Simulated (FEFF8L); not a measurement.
# Fine structure above the S K edge of BeS

BeS in the cubic space group F4̄3m, with a = 4.850 Å. The EXAFS of the S atoms was computed with FEFF from the structure: scattering paths within 4.4 Å, amplitude factor 1. Left: the oscillations, weighted by k². Right: the size of their Fourier transform over k from 3 to 11.5 1/Å. Ticks at the foot mark the neighbours' distances.

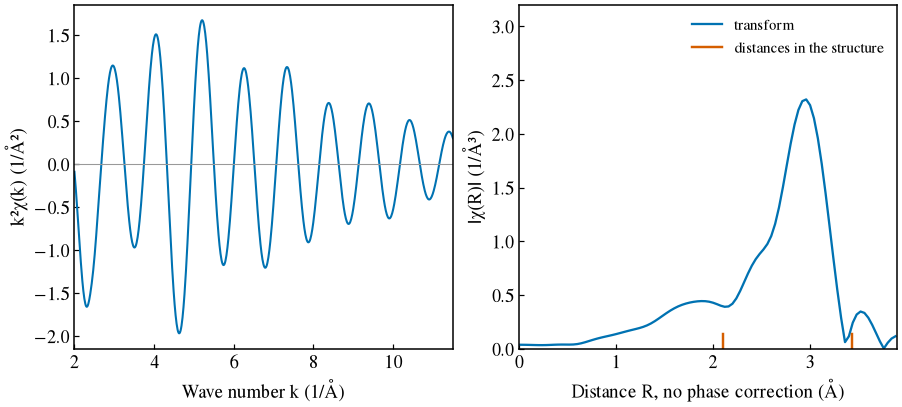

The nearest neighbours are four Be at 2.10 Å and 12 S at 3.43 Å. The transform's peaks needn't stand at these distances: no phase correction is made, shells interfere, scattering over several neighbours adds peaks of its own, and a heavy neighbour alone can give two peaks. The curves are for 300 K; the thermal damping follows a Debye model with 720 K, an assumed value. As all pairs share one Debye temperature, stiff bonds come out too soft and soft ones too stiff.

Run time: 0.85 s on 1 thread of Arm Neoverse N1, shared host (FEFF8L, EXAFS paths, BeS, core hole full).
